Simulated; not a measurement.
**BH3F (doublet): SPW92, PBE, r2SCAN over a scan of the distance B1–H4 along a hydrogen transfer, cc-pVDZ**

Aim: run BH3F (doublet) with these functionals over a scan of the distance B1–H4 along a hydrogen transfer, and hold them against the top wave-function level at the same points.

Program: an electronic-structure code, Gaussian basis. Level of theory: cc-pVDZ, all electrons in the functionals. These are calculated values, not measurements.

The runs, in order: SPW92, PBE, r2SCAN, at 1.110 Å; 1.194 Å; 1.240 Å; 1.286 Å; 1.333 Å; 1.379 Å; 1.425 Å; 1.472 Å; 1.518 Å.

14 further runs of the same task are left out: 9 for a known fault of the program, 4 that didn't finish, 1 set aside as unsound or not needed.

## 1. The system

The geometry derives from fragments relaxed apart (PBE0/def2-TZVP) and kept rigid, so it is no stationary point. A hydrogen atom is moved between rigid fragments.

5 atoms, charge 0, spin multiplicity 2.

Atoms are counted from 1 here; the program's logs count them from 0.

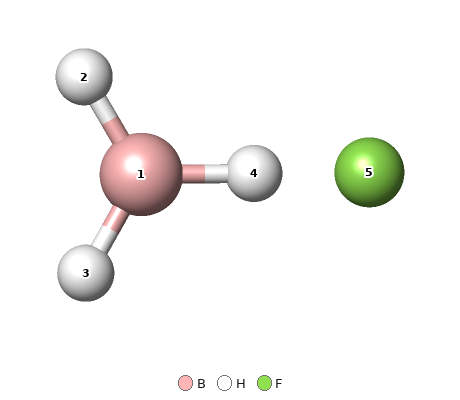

The structure; boron pink, hydrogen white, fluorine green; atoms are numbered from 1 in the order of the file.

No dispersion term is added.

The geometry shown and the zero of energy belong to the point 1.194 Å. The yardstick, UCCSDT(Q), and other wave-function levels (R restricted, U unrestricted, valence and pair active spaces) come from earlier runs.

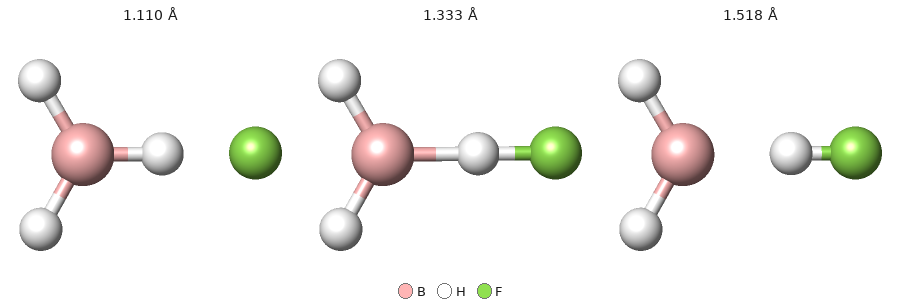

Three points of the scan; sticks are drawn by distance.

## 2. SPW92, 1.110 Å

The input, in.yaml:

```yaml
crystal:
  periodic: [false, false, false]
  atoms:
    - {symbol: B, position_ang: [-1.396574, 0.000000, 0.000000]}
    - {symbol: H, position_ang: [-1.993307, 1.033571, 0.000000]}
    - {symbol: H, position_ang: [-1.993307, -1.033571, 0.000000]}
    - {symbol: H, position_ang: [-0.286574, 0.000000, 0.000000]}
    - {symbol: F, position_ang: [1.021426, 0.000000, 0.000000]}
basis:
  gaussian: {orbitals: cc-pVDZ}
magnetization: {spin_polarized: true, initial_magnetization: 1}
hamiltonian: {xc: {name: SPW92}}
```

Launch:

```bash
> dft run in.yaml --threads 1 --pin off --events-out ev --progress --plain --max-ram 2393MiB
```

Standard output (excerpt; [...] marks lines left out):

```text
Functional definition: SPW92
  name "SPW92"
  cite "Dirac, Proc. Camb. Phil. Soc. 26, 376 (1930) doi:10.1017/S0305004100016108"
  cite "Slater, Phys. Rev. 81, 385 (1951) doi:10.1103/PhysRev.81.385"
  cite "Perdew & Wang, Phys. Rev. B 45, 13244 (1992) doi:10.1103/PhysRevB.45.13244"
[...]
464 factors; their error is unknown
[...]
mean field -3411.12743825 eV, -125.3566212103 hartree, gradient 9.1e-6 eV, S^2 0.751270; 0 other end points of the search recorded, 0 dependent functions left out
reference -3411.12746046 eV, -125.3566220267 hartree; 9, 8 occupied and 34, 35 virtual orbitals, 464 factors
Total energy: -3411.12746046 eV, -125.3566220267 hartree
```

Wall time 0.36 s (1 thread of Arm Neoverse V2, shared host).

From the report: ⟨S²⟩ of the determinant 0.751 (pure doublet: 0.75).

## 3. SPW92, 1.194 Å

The input, in.yaml:

```yaml
crystal:
  periodic: [false, false, false]
  atoms:
    - {symbol: B, position_ang: [-1.399136, 0.000000, 0.000000]}
    - {symbol: H, position_ang: [-1.995869, 1.033571, 0.000000]}
    - {symbol: H, position_ang: [-1.995869, -1.033571, 0.000000]}
    - {symbol: H, position_ang: [-0.205670, 0.000000, 0.000000]}
    - {symbol: F, position_ang: [1.018864, 0.000000, 0.000000]}
basis:
  gaussian: {orbitals: cc-pVDZ}
magnetization: {spin_polarized: true, initial_magnetization: 1}
hamiltonian: {xc: {name: SPW92}}
```

The command is unchanged.

Standard output (excerpt; [...] marks lines left out):

```text
Functional definition: SPW92
  name "SPW92"
  cite "Dirac, Proc. Camb. Phil. Soc. 26, 376 (1930) doi:10.1017/S0305004100016108"
  cite "Slater, Phys. Rev. 81, 385 (1951) doi:10.1103/PhysRev.81.385"
  cite "Perdew & Wang, Phys. Rev. B 45, 13244 (1992) doi:10.1103/PhysRevB.45.13244"
[...]
464 factors; their error is unknown
[...]
mean field -3411.50622783 eV, -125.3705414708 hartree, gradient 8.3e-6 eV, S^2 0.751186; 0 other end points of the search recorded, 0 dependent functions left out
reference -3411.50625014 eV, -125.3705422905 hartree; 9, 8 occupied and 34, 35 virtual orbitals, 464 factors
Total energy: -3411.50625014 eV, -125.3705422905 hartree
```

Run time: 0.36 s. Hardware: 1 thread of Arm Neoverse V2, shared host.

From the report: ⟨S²⟩ of the determinant 0.751 (pure doublet: 0.75).

## 4. SPW92, 1.240 Å

The input, in.yaml:

```yaml
crystal:
  periodic: [false, false, false]
  atoms:
    - {symbol: B, position_ang: [-1.400564, 0.000000, 0.000000]}
    - {symbol: H, position_ang: [-1.997298, 1.033571, 0.000000]}
    - {symbol: H, position_ang: [-1.997298, -1.033571, 0.000000]}
    - {symbol: H, position_ang: [-0.160564, 0.000000, 0.000000]}
    - {symbol: F, position_ang: [1.017436, 0.000000, 0.000000]}
basis:
  gaussian: {orbitals: cc-pVDZ}
magnetization: {spin_polarized: true, initial_magnetization: 1}
hamiltonian: {xc: {name: SPW92}}
```

Same command.

Standard output (excerpt; [...] marks lines left out):

```text
Functional definition: SPW92
  name "SPW92"
  cite "Dirac, Proc. Camb. Phil. Soc. 26, 376 (1930) doi:10.1017/S0305004100016108"
  cite "Slater, Phys. Rev. 81, 385 (1951) doi:10.1103/PhysRev.81.385"
  cite "Perdew & Wang, Phys. Rev. B 45, 13244 (1992) doi:10.1103/PhysRevB.45.13244"
[...]
464 factors; their error is unknown
[...]
mean field -3411.65436248 eV, -125.3759853187 hartree, gradient 7.1e-6 eV, S^2 0.751151; 0 other end points of the search recorded, 0 dependent functions left out
reference -3411.65438485 eV, -125.3759861408 hartree; 9, 8 occupied and 34, 35 virtual orbitals, 464 factors
Total energy: -3411.65438485 eV, -125.3759861408 hartree
```

It took 0.36 s on 1 thread of Arm Neoverse V2, shared host.

From the report: ⟨S²⟩ of the determinant 0.751 (pure doublet: 0.75).

From 1.194 Å: -3.4 kcal/mol.

## 5. SPW92, 1.286 Å

The input, in.yaml:

```yaml
crystal:
  periodic: [false, false, false]
  atoms:
    - {symbol: B, position_ang: [-1.401976, 0.000000, 0.000000]}
    - {symbol: H, position_ang: [-1.998710, 1.033571, 0.000000]}
    - {symbol: H, position_ang: [-1.998710, -1.033571, 0.000000]}
    - {symbol: H, position_ang: [-0.115976, 0.000000, 0.000000]}
    - {symbol: F, position_ang: [1.016024, 0.000000, 0.000000]}
basis:
  gaussian: {orbitals: cc-pVDZ}
magnetization: {spin_polarized: true, initial_magnetization: 1}
hamiltonian: {xc: {name: SPW92}}
```

Same command.

Standard output (excerpt; [...] marks lines left out):

```text
Functional definition: SPW92
  name "SPW92"
  cite "Dirac, Proc. Camb. Phil. Soc. 26, 376 (1930) doi:10.1017/S0305004100016108"
  cite "Slater, Phys. Rev. 81, 385 (1951) doi:10.1103/PhysRev.81.385"
  cite "Perdew & Wang, Phys. Rev. B 45, 13244 (1992) doi:10.1103/PhysRevB.45.13244"
[...]
464 factors; their error is unknown
[...]
mean field -3411.76886345 eV, -125.3801931518 hartree, gradient 5.1e-6 eV, S^2 0.751132; 0 other end points of the search recorded, 0 dependent functions left out
reference -3411.76888590 eV, -125.3801939767 hartree; 9, 8 occupied and 34, 35 virtual orbitals, 464 factors
Total energy: -3411.76888590 eV, -125.3801939767 hartree
```

It took 0.36 s on 1 thread of Arm Neoverse V2, shared host.

From the report: ⟨S²⟩ of the determinant 0.751 (pure doublet: 0.75).

From 1.194 Å: -6.1 kcal/mol.

## 6. SPW92, 1.333 Å

The input, in.yaml:

```yaml
crystal:
  periodic: [false, false, false]
  atoms:
    - {symbol: B, position_ang: [-1.403419, 0.000000, 0.000000]}
    - {symbol: H, position_ang: [-2.000153, 1.033571, 0.000000]}
    - {symbol: H, position_ang: [-2.000153, -1.033571, 0.000000]}
    - {symbol: H, position_ang: [-0.070419, 0.000000, 0.000000]}
    - {symbol: F, position_ang: [1.014581, 0.000000, 0.000000]}
basis:
  gaussian: {orbitals: cc-pVDZ}
magnetization: {spin_polarized: true, initial_magnetization: 1}
hamiltonian: {xc: {name: SPW92}}
```

Same command.

Standard output (excerpt; [...] marks lines left out):

```text
Functional definition: SPW92
  name "SPW92"
  cite "Dirac, Proc. Camb. Phil. Soc. 26, 376 (1930) doi:10.1017/S0305004100016108"
  cite "Slater, Phys. Rev. 81, 385 (1951) doi:10.1103/PhysRev.81.385"
  cite "Perdew & Wang, Phys. Rev. B 45, 13244 (1992) doi:10.1103/PhysRevB.45.13244"
[...]
464 factors; their error is unknown
[...]
mean field -3411.85703652 eV, -125.3834334523 hartree, gradient 8.9e-6 eV, S^2 0.751130; 0 other end points of the search recorded, 0 dependent functions left out
reference -3411.85705905 eV, -125.3834342803 hartree; 9, 8 occupied and 34, 35 virtual orbitals, 464 factors
Total energy: -3411.85705905 eV, -125.3834342803 hartree
```

Run time: 0.36 s. Hardware: 1 thread of Arm Neoverse V2, shared host.

From the report: ⟨S²⟩ of the determinant 0.751 (pure doublet: 0.75).

From 1.194 Å: -8.1 kcal/mol.

## 7. SPW92, 1.379 Å

The input, in.yaml:

```yaml
crystal:
  periodic: [false, false, false]
  atoms:
    - {symbol: B, position_ang: [-1.404831, 0.000000, 0.000000]}
    - {symbol: H, position_ang: [-2.001565, 1.033571, 0.000000]}
    - {symbol: H, position_ang: [-2.001565, -1.033571, 0.000000]}
    - {symbol: H, position_ang: [-0.025831, 0.000000, 0.000000]}
    - {symbol: F, position_ang: [1.013169, 0.000000, 0.000000]}
basis:
  gaussian: {orbitals: cc-pVDZ}
magnetization: {spin_polarized: true, initial_magnetization: 1}
hamiltonian: {xc: {name: SPW92}}
```

Launched as before.

Standard output (excerpt; [...] marks lines left out):

```text
Functional definition: SPW92
  name "SPW92"
  cite "Dirac, Proc. Camb. Phil. Soc. 26, 376 (1930) doi:10.1017/S0305004100016108"
  cite "Slater, Phys. Rev. 81, 385 (1951) doi:10.1103/PhysRev.81.385"
  cite "Perdew & Wang, Phys. Rev. B 45, 13244 (1992) doi:10.1103/PhysRevB.45.13244"
[...]
464 factors; their error is unknown
[...]
mean field -3411.91291954 eV, -125.3854871154 hartree, gradient 9.5e-6 eV, S^2 0.751144; 3 other end points of the search recorded, 0 dependent functions left out
reference -3411.91294216 eV, -125.3854879469 hartree; 9, 8 occupied and 34, 35 virtual orbitals, 464 factors
Total energy: -3411.91294216 eV, -125.3854879469 hartree
```

It took 0.57 s on 1 thread of Arm Neoverse V2, shared host.

From the report: ⟨S²⟩ of the determinant 0.751 (pure doublet: 0.75).

From 1.194 Å: -9.4 kcal/mol.

## 8. SPW92, 1.425 Å

The input, in.yaml:

```yaml
crystal:
  periodic: [false, false, false]
  atoms:
    - {symbol: B, position_ang: [-1.406244, 0.000000, 0.000000]}
    - {symbol: H, position_ang: [-2.002977, 1.033571, 0.000000]}
    - {symbol: H, position_ang: [-2.002977, -1.033571, 0.000000]}
    - {symbol: H, position_ang: [0.018756, 0.000000, 0.000000]}
    - {symbol: F, position_ang: [1.011756, 0.000000, 0.000000]}
basis:
  gaussian: {orbitals: cc-pVDZ}
magnetization: {spin_polarized: true, initial_magnetization: 1}
hamiltonian: {xc: {name: SPW92}}
```

Same command.

Standard output (excerpt; [...] marks lines left out):

```text
Functional definition: SPW92
  name "SPW92"
  cite "Dirac, Proc. Camb. Phil. Soc. 26, 376 (1930) doi:10.1017/S0305004100016108"
  cite "Slater, Phys. Rev. 81, 385 (1951) doi:10.1103/PhysRev.81.385"
  cite "Perdew & Wang, Phys. Rev. B 45, 13244 (1992) doi:10.1103/PhysRevB.45.13244"
[...]
464 factors; their error is unknown
[...]
mean field -3411.92928924 eV, -125.3860886910 hartree, gradient 8.6e-6 eV, S^2 0.751169; 3 other end points of the search recorded, 0 dependent functions left out
reference -3411.92931198 eV, -125.3860895266 hartree; 9, 8 occupied and 34, 35 virtual orbitals, 464 factors
Total energy: -3411.92931198 eV, -125.3860895266 hartree
```

Run time: 0.57 s. Hardware: 1 thread of Arm Neoverse V2, shared host.

From the report: ⟨S²⟩ of the determinant 0.751 (pure doublet: 0.75).

From 1.194 Å: -9.8 kcal/mol.

## 9. SPW92, 1.472 Å

The input, in.yaml:

```yaml
crystal:
  periodic: [false, false, false]
  atoms:
    - {symbol: B, position_ang: [-1.407686, 0.000000, 0.000000]}
    - {symbol: H, position_ang: [-2.004420, 1.033571, 0.000000]}
    - {symbol: H, position_ang: [-2.004420, -1.033571, 0.000000]}
    - {symbol: H, position_ang: [0.064314, 0.000000, 0.000000]}
    - {symbol: F, position_ang: [1.010314, 0.000000, 0.000000]}
basis:
  gaussian: {orbitals: cc-pVDZ}
magnetization: {spin_polarized: true, initial_magnetization: 1}
hamiltonian: {xc: {name: SPW92}}
```

Launched as before.

Standard output (excerpt; [...] marks lines left out):

```text
Functional definition: SPW92
  name "SPW92"
  cite "Dirac, Proc. Camb. Phil. Soc. 26, 376 (1930) doi:10.1017/S0305004100016108"
  cite "Slater, Phys. Rev. 81, 385 (1951) doi:10.1103/PhysRev.81.385"
  cite "Perdew & Wang, Phys. Rev. B 45, 13244 (1992) doi:10.1103/PhysRevB.45.13244"
[...]
464 factors; their error is unknown
[...]
mean field -3411.88635111 eV, -125.3845107437 hartree, gradient 7.6e-6 eV, S^2 0.751201; 3 other end points of the search recorded, 0 dependent functions left out
reference -3411.88637399 eV, -125.3845115843 hartree; 9, 8 occupied and 34, 35 virtual orbitals, 464 factors
Total energy: -3411.88637399 eV, -125.3845115843 hartree
```

Run time: 0.57 s. Hardware: 1 thread of Arm Neoverse V2, shared host.

From the report: ⟨S²⟩ of the determinant 0.751 (pure doublet: 0.75).

From 1.194 Å: -8.8 kcal/mol.

## 10. SPW92, 1.518 Å

The input, in.yaml:

```yaml
crystal:
  periodic: [false, false, false]
  atoms:
    - {symbol: B, position_ang: [-1.409099, 0.000000, 0.000000]}
    - {symbol: H, position_ang: [-2.005832, 1.033571, 0.000000]}
    - {symbol: H, position_ang: [-2.005832, -1.033571, 0.000000]}
    - {symbol: H, position_ang: [0.108901, 0.000000, 0.000000]}
    - {symbol: F, position_ang: [1.008901, 0.000000, 0.000000]}
basis:
  gaussian: {orbitals: cc-pVDZ}
magnetization: {spin_polarized: true, initial_magnetization: 1}
hamiltonian: {xc: {name: SPW92}}
```

The command is unchanged.

Standard output (excerpt; [...] marks lines left out):

```text
Functional definition: SPW92
  name "SPW92"
  cite "Dirac, Proc. Camb. Phil. Soc. 26, 376 (1930) doi:10.1017/S0305004100016108"
  cite "Slater, Phys. Rev. 81, 385 (1951) doi:10.1103/PhysRev.81.385"
  cite "Perdew & Wang, Phys. Rev. B 45, 13244 (1992) doi:10.1103/PhysRevB.45.13244"
[...]
464 factors; their error is unknown
[...]
mean field -3411.75655650 eV, -125.3797408798 hartree, gradient 6.8e-6 eV, S^2 0.751232; 3 other end points of the search recorded, 0 dependent functions left out
reference -3411.75657953 eV, -125.3797417262 hartree; 9, 8 occupied and 34, 35 virtual orbitals, 464 factors
Total energy: -3411.75657953 eV, -125.3797417262 hartree
```

Wall time 0.6 s (1 thread of Arm Neoverse V2, shared host).

From the report: ⟨S²⟩ of the determinant 0.751 (pure doublet: 0.75).

From 1.194 Å: -5.8 kcal/mol.

## 11. PBE, 1.110 Å

The input, in.yaml:

```yaml
crystal:
  periodic: [false, false, false]
  atoms:
    - {symbol: B, position_ang: [-1.396574, 0.000000, 0.000000]}
    - {symbol: H, position_ang: [-1.993307, 1.033571, 0.000000]}
    - {symbol: H, position_ang: [-1.993307, -1.033571, 0.000000]}
    - {symbol: H, position_ang: [-0.286574, 0.000000, 0.000000]}
    - {symbol: F, position_ang: [1.021426, 0.000000, 0.000000]}
basis:
  gaussian: {orbitals: cc-pVDZ}
magnetization: {spin_polarized: true, initial_magnetization: 1}
hamiltonian: {xc: {name: PBE}}
output: {orbitals: {seedname: orbitals}}
```

Launched as before.

Standard output (excerpt; [...] marks lines left out):

```text
Functional definition: PBE
  name "PBE"
  cite "Perdew, Burke & Ernzerhof, Phys. Rev. Lett. 77, 3865 (1996) doi:10.1103/PhysRevLett.77.3865"
  parent pbe
[...]
464 factors; their error is unknown
[...]
mean field -3433.71989245 eV, -126.1868785885 hartree, gradient 1.3e-5 eV, S^2 0.751769; 0 other end points of the search recorded, 0 dependent functions left out
reference -3433.71991592 eV, -126.1868794511 hartree; 9, 8 occupied and 34, 35 virtual orbitals, 464 factors
Total energy: -3433.71991592 eV, -126.1868794511 hartree
```

Run time: 0.72 s. Hardware: 1 thread of Arm Neoverse V2, shared host.

From the report: ⟨S²⟩ of the determinant 0.752 (pure doublet: 0.75).

(Part 1 of 3 ends here.)
